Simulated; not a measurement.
# Which axis? Three views of ZnCu₂SnSe₄

ZnCu₂SnSe₄ in the tetragonal space group I4̄2m, a = 5.598 Å and c = 11.186 Å. The picture shows the structure after relaxing cell and atoms with LDA.

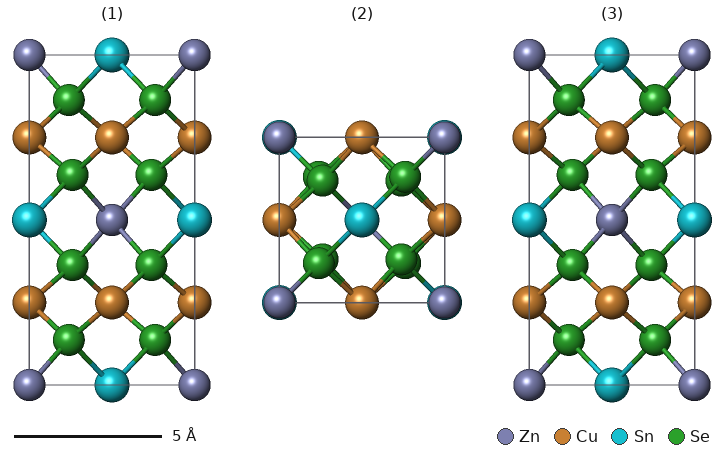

**Which panel looks down c?** Panel (2). Down c the outline of a tetragonal cell is a square, 5.60 Å on a side. The other two show rectangles of 5.60 by 11.19 Å.

Atoms that lie behind one another merge in such a view: the 31 balls drawn show at 23 places down a, 23 places down b and 17 places down c.

Run time: 5.5 min on 4 threads of Arm Neoverse V1, shared host (cell relaxation, LDA, ZnCu2SnSe4, 8 atoms, k-mesh 10×10×10, cutoff 420 eV).
